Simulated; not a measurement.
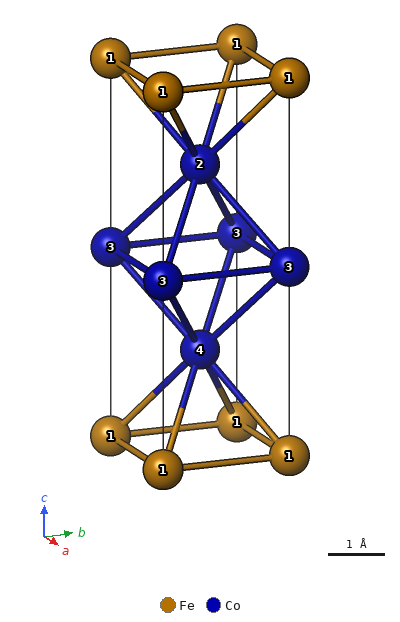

*The structure as given in the input (ball-and-stick view of the cell of the calculation, seen slightly off an axis; atoms are numbered from 1 in the order of the input). An atom can appear more than once, as a periodic image.*

**FeCo$_{3}$: single-point calculation**

- system: FeCo$_{3}$ (4 atoms in the cell)
- method: DFT PBEsol, scalar-relativistic, plane waves, PAW, spin-polarised

The structure derives from a Materials Project entry. It belongs to a series of runs on one base structure; here: smearing: fermi_dirac 0.01 eV. Figures and captions count atoms from 1; the log counts them from 0 in places.

**The program's output**
```
Engine: dft, x86_64-unknown-linux-gnu
Pseudopotentials: kind: paw
Pseudopotential: Fe, paw, valence charge 16, recommended cutoff 420 eV (normal), Fe.paw
Pseudopotential: Co, paw, valence charge 17, recommended cutoff 420 eV (normal), Co.paw
Functional definition: PBEsol
  exchange = pbesol_x
  correlation = pbesol_c
Crystal: 4 atoms, lattice volume = 42.954 Å³
Basis set: ecut = 420 eV, 807 PW (Γ), exchange–correlation on 36×36×96 points (8 copies of the dense FFT grid, shifted against one another)
Bands: 46, of which v1, the nominal top of the filled ones, is band 34 counted from 1 (33 counted from 0)
Symmetry: 16 space group operations
Space group: P4/mmm (ITA 123), of the structure as read, at distance tolerance 3.5e-5 Å
Magnetic group: BNS 123.339 (UNI 999), of the structure as read, at distance tolerance 3.5e-5 Å
k-points: 180 of 1536
Non-local potential: Fe, projectors of the file, l = 0: 3, l = 1: 2, l = 2: 3, l = 3: 1
Non-local potential: Co, projectors of the file, l = 0: 3, l = 1: 2, l = 2: 3, l = 3: 1
PAW form: soft (Blöchl's): semilocal exchange-correlation on the pseudo side does not see the compensation charge
PAW frozen core: Fe, regenerated for the run's functional, and the local potential with it (the file was generated under x = pbe(κ = 0.804, μ = 0.2195149727645171), c = pbe(β = 0.06672455060314922))
PAW frozen core: Co, regenerated for the run's functional, and the local potential with it (the file was generated under x = pbe(κ = 0.804, μ = 0.2195149727645171), c = pbe(β = 0.06672455060314922))
PAW one-centre angular grid: Fe, 590 points (default); XC on 64 Gauss nodes
PAW one-centre angular grid: Co, 590 points (default); XC on 64 Gauss nodes
Initial density: superposition of atomic densities (chi_scale 0.1, normalization cell)
Starting moments: Σ|m| = 8.21 μB on 4 of 4 sites
Initial wavefunctions: pseudopotential atomic-orbital guess
Functional: x = pbesol(κ = 0.804, μ = 0.12345679012345678), c = pbesol(β = 0.046)
SCF iter   1: F=—  HF=-19727.371033 eV  |F-HF|=—  |Δ(HF+E_count)|=         —  Δρ=9.33e-2 (↑7.88e-2 ↓9.33e-2)  dr2=6.66e0  dr2_m=3.60e-1  M=7.082 μB ∫|m|=7.262 μB  β_m=0.30  ethr=3.10e-3  ⟨swp⟩=5.2  Hψ=54715  notcnv=0
Mixer restart at iter 1: flushing history
preconditioner: auto → Kerker (q_TF=auto, 2.938 Å⁻¹)  [metal: Δε(μ)=0.002 eV  Ē_g=9.041 eV  σ=0.010 eV  W_gap=0.05  n_scr=18 (ndim 8)  ℏωp=33.5 eV  f_vac=0.000  D(μ)=5.91/eV (n_scr^D=74)]
spin=Collinear: Kerker preconditioning applied to the charge; magnetization (m = ρ↑ − ρ↓) channel mixes plain (no charge-response kernel on spin).
SCF iter   2: F=—  HF=-19725.070681 eV  |F-HF|=—  |Δ(HF+E_count)|=    2.30e0  Δρ=4.39e-2 (↑1.43e-2 ↓4.39e-2)  dr2=5.22e-1  dr2_m=2.63e-1  M=7.498 μB ∫|m|=7.746 μB  β_m=0.35  ethr=3.10e-3  ⟨swp⟩=2.2  Hψ=27941  notcnv=0  defer=1664
SCF iter   3: F=—  HF=-19726.093464 eV  |F-HF|=—  |Δ(HF+E_count)|=    1.02e0  Δρ=2.03e-2 (↑2.03e-2 ↓1.62e-2)  dr2=3.72e-2  dr2_m=1.08e-1  M=7.466 μB ∫|m|=7.786 μB  β_m=0.56  ethr=7.79e-4  ⟨swp⟩=2.0  Hψ=20262  notcnv=0  defer=1663
SCF iter   4: F=—  HF=-19727.320262 eV  |F-HF|=—  |Δ(HF+E_count)|=    1.23e0  Δρ=1.91e-2 (↑1.91e-2 ↓1.02e-2)  dr2=1.37e-1  dr2_m=3.36e-2  M=7.389 μB ∫|m|=7.784 μB  β_m=0.78  ethr=5.55e-5  ⟨swp⟩=2.9  Hψ=33776  notcnv=0  defer=1660
SCF iter   5: F=—  HF=-19727.674571 eV  |F-HF|=—  |Δ(HF+E_count)|=   3.54e-1  Δρ=1.32e-2 (↑1.32e-2 ↓4.19e-3)  dr2=6.98e-2  dr2_m=1.27e-2  M=7.338 μB ∫|m|=7.781 μB  β_m=0.69  ethr=5.55e-5  ⟨swp⟩=3.0  Hψ=34450  notcnv=0  defer=1660
SCF iter   6: F=—  HF=-19727.680217 eV  |F-HF|=—  |Δ(HF+E_count)|=   5.65e-3  Δρ=3.96e-3 (↑3.96e-3 ↓2.15e-3)  dr2=1.24e-2  dr2_m=9.87e-4  M=7.299 μB ∫|m|=7.747 μB  β_m=0.68  ethr=5.55e-5  ⟨swp⟩=2.7  Hψ=30641  notcnv=0  defer=1664
SCF iter   7: F=—  HF=-19727.679914 eV  |F-HF|=—  |Δ(HF+E_count)|=   3.03e-4  Δρ=1.74e-3 (↑1.74e-3 ↓1.19e-3)  dr2=1.01e-3  dr2_m=5.82e-4  M=7.301 μB ∫|m|=7.752 μB  β_m=0.73  ethr=1.84e-5  ⟨swp⟩=2.1  Hψ=23468  notcnv=0  defer=1670
SCF iter   8: F=—  HF=-19727.681442 eV  |F-HF|=—  |Δ(HF+E_count)|=   1.53e-3  Δρ=8.39e-4 (↑8.39e-4 ↓5.50e-4)  dr2=6.12e-4  dr2_m=8.48e-5  M=7.298 μB ∫|m|=7.754 μB  β_m=0.87  ethr=1.51e-6  ⟨swp⟩=2.0  Hψ=24014  notcnv=0  defer=1670
SCF iter   9: F=—  HF=-19727.681529 eV  |F-HF|=—  |Δ(HF+E_count)|=   8.77e-5  Δρ=5.79e-4 (↑4.28e-4 ↓5.79e-4)  dr2=2.09e-4  dr2_m=9.91e-6  M=7.295 μB ∫|m|=7.752 μB  β_m=0.68  ethr=9.14e-7  ⟨swp⟩=2.0  Hψ=24766  notcnv=0  defer=1670
SCF iter  10: F=—  HF=-19727.681492 eV  |F-HF|=—  |Δ(HF+E_count)|=   3.72e-5  Δρ=2.04e-4 (↑1.89e-4 ↓2.04e-4)  dr2=4.64e-5  dr2_m=1.59e-6  M=7.294 μB ∫|m|=7.752 μB  β_m=0.65  ethr=3.12e-7  ⟨swp⟩=2.0  Hψ=31481  notcnv=0  defer=1673
SCF iter  11: F=—  HF=-19727.681503 eV  |F-HF|=—  |Δ(HF+E_count)|=   1.11e-5  Δρ=1.10e-4 (↑6.97e-5 ↓1.10e-4)  dr2=6.03e-6  dr2_m=8.36e-7  M=7.295 μB ∫|m|=7.753 μB  β_m=0.83  ethr=6.93e-8  ⟨swp⟩=2.2  Hψ=20576  notcnv=0  defer=1673
SCF iter  12: F=—  HF=-19732.707198 eV  |F-HF|=—  |Δ(HF+E_count)|=         —  Δρ=3.66e-1 (↑3.66e-1 ↓3.53e-1)  dr2=9.00e-2  dr2_m=5.09e1  M=-0.871 μB ∫|m|=4.319 μB  β_m=1.00  ethr=8.99e-9  ⟨swp⟩=2.2  Hψ=23642  notcnv=0  defer=1673
Mixer restart at iter 12: flushing history
SCF iter  13: F=—  HF=-19727.527751 eV  |F-HF|=—  |Δ(HF+E_count)|=    5.18e0  Δρ=7.07e-2 (↑4.11e-2 ↓7.07e-2)  dr2=2.34e-1  dr2_m=1.21e0  M=-1.633 μB ∫|m|=5.373 μB  β_m=0.83  ethr=7.46e-5  ⟨swp⟩=3.6  Hψ=40093  notcnv=0  defer=1673
SCF iter  14: F=—  HF=-19727.509083 eV  |F-HF|=—  |Δ(HF+E_count)|=   1.87e-2  Δρ=3.69e-2 (↑3.69e-2 ↓5.22e-3)  dr2=2.83e-1  dr2_m=1.31e-1  M=-1.796 μB ∫|m|=5.458 μB  β_m=0.90  ethr=7.46e-5  ⟨swp⟩=3.0  Hψ=36579  notcnv=0  defer=1980
SCF iter  15: F=—  HF=-19727.625829 eV  |F-HF|=—  |Δ(HF+E_count)|=   1.17e-1  Δρ=4.95e-2 (↑1.03e-2 ↓4.95e-2)  dr2=5.25e-1  dr2_m=2.48e-1  M=-2.144 μB ∫|m|=5.966 μB  β_m=0.83  ethr=7.46e-5  ⟨swp⟩=3.1  Hψ=37619  notcnv=0  defer=1980
SCF iter  16: F=—  HF=-19727.413301 eV  |F-HF|=—  |Δ(HF+E_count)|=   2.13e-1  Δρ=6.02e-3 (↑6.02e-3 ↓3.73e-3)  dr2=3.38e-2  dr2_m=1.61e-3  M=-2.220 μB ∫|m|=5.989 μB  β_m=0.75  ethr=7.46e-5  ⟨swp⟩=3.0  Hψ=36433  notcnv=0  defer=1973
SCF iter  17: F=—  HF=-19727.411601 eV  |F-HF|=—  |Δ(HF+E_count)|=   1.70e-3  Δρ=2.34e-3 (↑1.91e-3 ↓2.34e-3)  dr2=2.84e-3  dr2_m=1.17e-3  M=-2.239 μB ∫|m|=5.976 μB  β_m=0.87  ethr=5.04e-5  ⟨swp⟩=2.6  Hψ=26320  notcnv=0  defer=1973
SCF iter  18: F=—  HF=-19727.410899 eV  |F-HF|=—  |Δ(HF+E_count)|=         —  Δρ=6.39e-4 (↑6.39e-4 ↓2.82e-4)  dr2=1.71e-4  dr2_m=2.58e-5  M=-2.246 μB ∫|m|=5.972 μB  ethr=4.23e-6  ⟨swp⟩=2.0  Hψ=23673  notcnv=0  defer=1973
Mixer restart at iter 18: flushing history
SCF iter  19: F=—  HF=-19727.681509 eV  |F-HF|=—  |Δ(HF+E_count)|=         —  Δρ=6.10e-5 (↑1.94e-5 ↓6.10e-5)  dr2=2.05e-6  dr2_m=2.70e-7  M=7.295 μB ∫|m|=7.753 μB  β_m=0.87  ethr=8.99e-9  ⟨swp⟩=3.6  Hψ=45172  notcnv=0  defer=1534
SCF iter  20: F=—  HF=-19727.681509 eV  |F-HF|=—  |Δ(HF+E_count)|=   5.69e-7  Δρ=6.86e-5 (↑4.48e-5 ↓6.86e-5)  dr2=2.75e-6  dr2_m=1.30e-7  M=7.295 μB ∫|m|=7.753 μB  β_m=0.66  ethr=3.05e-9  ⟨swp⟩=2.0  Hψ=31493  notcnv=0  defer=1534
SCF iter  21: F=—  HF=-19727.681509 eV  |F-HF|=—  |Δ(HF+E_count)|=   2.85e-7  Δρ=1.15e-5 (↑7.73e-6 ↓1.15e-5)  dr2=1.12e-7  dr2_m=2.37e-8  M=7.295 μB ∫|m|=7.753 μB  β_m=0.76  ethr=3.05e-9  ⟨swp⟩=2.0  Hψ=23034  notcnv=0  defer=1534
SCF iter  22: F=—  HF=-19727.681509 eV  |F-HF|=—  |Δ(HF+E_count)|=   1.41e-8  Δρ=1.48e-5 (↑3.91e-6 ↓1.48e-5)  dr2=1.10e-7  dr2_m=1.38e-8  M=7.295 μB ∫|m|=7.753 μB  β_m=0.88  ethr=1.67e-10  ⟨swp⟩=2.4  Hψ=24051  notcnv=0  defer=1534
SCF iter  23: F=—  HF=-19727.681509 eV  |F-HF|=—  |Δ(HF+E_count)|=   1.89e-8  Δρ=1.09e-5 (↑1.09e-5 ↓6.79e-6)  dr2=7.34e-8  dr2_m=4.76e-9  M=7.295 μB ∫|m|=7.753 μB  β_m=0.62  ethr=1.64e-10  ⟨swp⟩=2.0  Hψ=23113  notcnv=0  defer=1534
SCF iter  24: F=-19727.681509 eV  HF=-19727.681509 eV  |F-HF|=5.58e-8  |Δ(HF+E_count)|=   1.65e-8  Δρ=6.46e-6 (↑3.61e-6 ↓6.46e-6)  dr2=5.68e-8  dr2_m=2.09e-9  M=7.295 μB ∫|m|=7.753 μB  ethr=1.10e-10  ⟨swp⟩=6.2  Hψ=65799  notcnv=0
SCF 1 converged in 24 iterations: F = -19727.681509 eV  dr2 = 5.68e-8
  greatest PAW one-centre occupation: 1.002 electrons in one spin orbital (limit 2), on the Fe atom at site 0 (counted from 0), in its partial waves of l = 1
SCF converged after 24 iterations
Magnetization: 7.2951 μB (37.1476 up, 29.8524 down)
Absolute magnetization: 7.7545 μB (∫|ρ↑−ρ↓|, with the PAW one-centre terms)
Spin contamination: 0.1021 ħ² per cell (⟨S²⟩ above its minimum at these occupations)
Per-site moments (μB) at R_I (Å): [(2.4288275667331676, 1.0172291249999998), (1.6625329140555918, 1.014220151917746), (1.7339152127909103, 1.014220151917746), (1.6625329140555916, 1.014220151917746)]
Free energy (F): -19727.681509 eV
Harris-Foulkes:  -19727.681509 eV  (|F-HF|=5.58e-8)
Internal energy: -19727.680003 eV  (E = F + TS)
E sigma→0 (E₀):  -19727.680756 eV
Entropy (-TS):   -0.001506 eV (-0.376 meV/atom)
Fermi energy:    19.052832 eV
--- Per-component energies (eV) ---
  E_band       = -916.764750
  E_kinetic    = 1714.212125
  E_local      = -10485.260878  (includes V_loc(G=0)·N_el)
  E_nonlocal   = 1587.062021
  E_hartree    = 4395.881778
  E_xc         = -591.218135
  E_vxc        = -766.096760  (∫ρ·V_xc dr)
  E_paw        = -5782.798888  (= ΣΔE_a)
  E_vpaw       = -1758.445097  (= ΣTr[D̂ρ^β])
  E_aug_tail   = 0.001071  (compensation charges beyond the density's cutoff)
  E_ewald      = -10566.303556
  E_core_change = 0.744459  (= ΣΔE_core)
  E_smearing   = -0.001506  (= −TS)
  E_closure    = -0.000000  (closes the sum)
  Σ components = -19727.681509   (vs F -19727.681509, Δ=0.00e0)
--- Forces (eV/Å), atoms counted from 1 ---
  atom   1  Fe    -0.00000000     0.00000000     0.00000000
  atom   2  Co     0.00000000     0.00000000    -0.17506562
  atom   3  Co    -0.00000000    -0.00000000     0.00000000
  atom   4  Co     0.00000000     0.00000000     0.17506562
  max |Σ_I F_I| component: 3.75e-30 eV/Å
--- Stress (GPa, compression-positive) ---
       -2.458909       0.000000       0.000000
        0.000000      -2.458909       0.000000
        0.000000       0.000000      -2.831928
  P = ⅓ Tr σ = -2.5832 GPa (-25.832 kbar)
--- Band table (eV; the first three rows and the last of 360) ---
  k-point 0 ↑: bands = ["-76.8422", "-76.6785", "-76.6732", "-68.8770", "-40.3129", "-40.1303", "-40.1303", "-40.0490", "-39.9933", "-39.9857", "-39.9857", "-39.9701", "-39.9701", "-35.0832", "-34.8846", "-34.8846", "9.8589", "12.6729", "12.6940", "13.6359", "14.3276", "15.2952", "15.3018", "16.3563", "16.4104", "16.4104", "16.8077", "16.8127", "17.4018", "17.4018", "17.4725", "17.4725", "17.4812", "17.5065", "17.9068", "18.0176", "18.4346", "18.7870", "18.7870", "21.3158", "28.6517", "34.0922", "34.0922", "38.5089", "38.5333", "38.5333"]
  k-point 1 ↑: bands = ["-76.8422", "-76.6786", "-76.6732", "-68.8770", "-40.3128", "-40.1303", "-40.1303", "-40.0494", "-39.9930", "-39.9858", "-39.9858", "-39.9700", "-39.9700", "-35.0832", "-34.8846", "-34.8846", "9.9502", "11.9679", "13.2764", "13.6552", "14.3569", "15.0460", "15.5596", "16.3183", "16.4375", "16.4375", "16.8430", "17.0458", "17.1589", "17.1589", "17.4454", "17.5147", "17.7387", "17.7387", "17.8579", "18.0673", "18.4256", "18.7342", "18.7342", "20.8710", "29.2304", "34.2370", "34.2370", "36.6261", "37.3618", "37.3618"]
  k-point 2 ↑: bands = ["-76.8422", "-76.6786", "-76.6731", "-68.8770", "-40.3127", "-40.1303", "-40.1303", "-40.0503", "-39.9922", "-39.9860", "-39.9860", "-39.9699", "-39.9699", "-35.0832", "-34.8846", "-34.8846", "10.2187", "11.2772", "13.6019", "13.7069", "14.4395", "14.8231", "15.8097", "16.2082", "16.5130", "16.5130", "16.9293", "16.9293", "16.9949", "17.3402", "17.5340", "17.6839", "17.7931", "18.0351", "18.0351", "18.1340", "18.4042", "18.5872", "18.5872", "19.8491", "30.6601", "34.5583", "34.6592", "34.6592", "36.2759", "36.2759"]
  k-point 179 ↓: bands = ["-74.6958", "-74.6198", "-74.6198", "-65.9843", "-38.3043", "-38.3043", "-38.1852", "-38.1852", "-38.1580", "-38.1295", "-38.1295", "-38.0626", "-38.0619", "-32.4128", "-32.4128", "-32.2149", "15.2032", "15.2807", "15.4319", "15.6668", "15.8629", "15.8629", "16.1787", "16.1787", "18.6777", "18.6777", "18.9012", "18.9012", "19.8591", "19.8686", "20.0436", "20.4725", "20.5231", "20.5234", "20.7838", "21.6750", "24.2942", "24.2942", "24.4045", "24.4045", "29.8678", "29.9149", "30.2822", "30.4416", "31.5249", "31.5249"]
--- Löwdin populations: 4 sites ---
  site symbol       q [e]    m [muB]
     0     Fe     15.7935     2.4894
     1     Co     16.7675     1.6577
     2     Co     16.7706     1.7223
     3     Co     16.7675     1.6577
  spilling = 0.013446 (of n_electrons = 67.000000)
```

**File populations.tsv**
```
# site	symbol	l	j	q_up	q_dn
# orbitals = lowdin
# n_electrons = 67.000000
# spilling = 0.013446
0	Fe	0_3S	-	0.992833	0.993159
0	Fe	0_4S	-	0.454480	0.477141
0	Fe	1_3P	-	2.998448	2.997968
0	Fe	2_3D	-	4.695681	2.183742
1	Co	0_3S	-	0.993255	0.993444
1	Co	0_4S	-	0.455931	0.491929
1	Co	1_3P	-	2.998745	2.998426
1	Co	2_3D	-	4.764684	3.071100
2	Co	0_3S	-	0.993235	0.993553
2	Co	0_4S	-	0.466260	0.496598
2	Co	1_3P	-	2.998735	2.998549
2	Co	2_3D	-	4.788239	3.035473
3	Co	0_3S	-	0.993255	0.993444
3	Co	0_4S	-	0.455931	0.491929
3	Co	1_3P	-	2.998745	2.998426
3	Co	2_3D	-	4.764684	3.071100
```

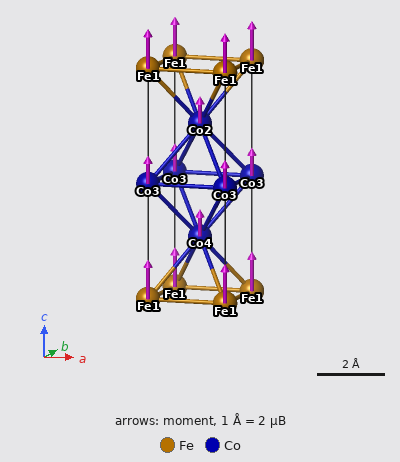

*Magnetic moments of the sites as pink arrows (ball-and-stick view of the cell of the calculation, seen slightly off an axis; atoms are numbered from 1 in the order of the input); small moments hardly show. The run is collinear, so the axis drawn is arbitrary.*

Site moments: Fe1 (2.43 μB); Co3 (1.73 μB); Co2, Co4 (1.66 μB). They are counted near the atoms and needn't add up to the moment of the cell.

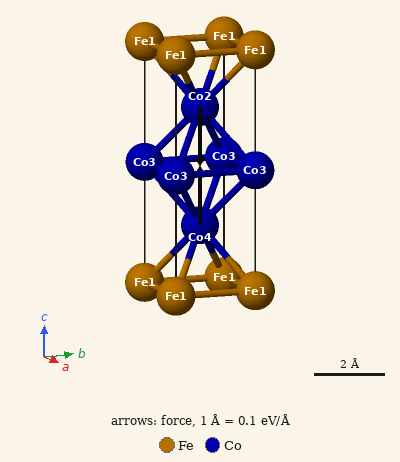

*Forces on the atoms as black arrows (ball-and-stick view of the cell of the calculation, seen slightly off an axis; atoms are numbered from 1 in the order of the input).*

The largest act on Co2, Co4 (0.18 eV/Å). The geometry is not a stationary point of this energy.

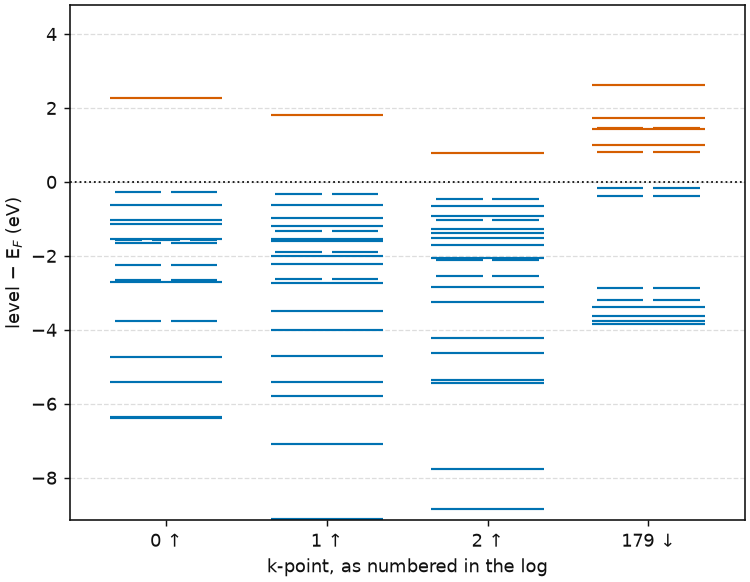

*Kohn–Sham levels near the Fermi level (dotted) at the few k-points that the log prints; levels within 0.02 eV of each other stand side by side.*

The system is metallic on the full mesh.

This output came from the following input.

**Input file**
```yaml
crystal:
  lattice:
    - [2.46601, 0.0, 0.0]
    - [0.0, 2.46601, 0.0]
    - [0.0, 0.0, 7.063459]
  atoms:
    - { symbol: Fe, position: [0.0, 0.0, 0.0], spin: 2.67 }
    - { symbol: Co, position: [0.5, 0.5, 0.745404], spin: 1.82 }
    - { symbol: Co, position: [0.0, 0.0, 0.5], spin: 1.9 }
    - { symbol: Co, position: [0.5, 0.5, 0.254596], spin: 1.82 }
basis:
  ecutwfc: 420
kpoints:
  mp_grid: { grid: [16, 16, 6] }
hamiltonian:
  xc: pbesol
scf:
  occupations: { method: fermi_dirac, width: 0.01 }
output:
  forces: true
  stress: true
  eigenvalues: true
  populations: true
magnetization:
  spin_polarized: true
```

Launched with:
```bash
dft run input.yaml --threads 1 --pin off --max-ram 2560MiB --backend cpu --events-out ev --progress --plain --runs-dir out
```

**Key numbers**

- outcome: converged
- space group (tolerance 0.01 Å): P4/mmm (123)
- electrons treated: 67
- free energy: −19727.6815 eV
- Fermi energy: 19.053 eV
- gap on the k-point mesh: none (metallic)
- net moment of the cell: 7.30 μB
- integrated absolute moment: 7.75 μB
- pressure: −2.58 GPa
- largest force (length of the vector): 0.175 eV/Å
- hardware: 1 thread of Intel Xeon (Granite Rapids), 32 GiB of memory available, shared host
- wall time: 53 s
- peak memory: 1 GiB
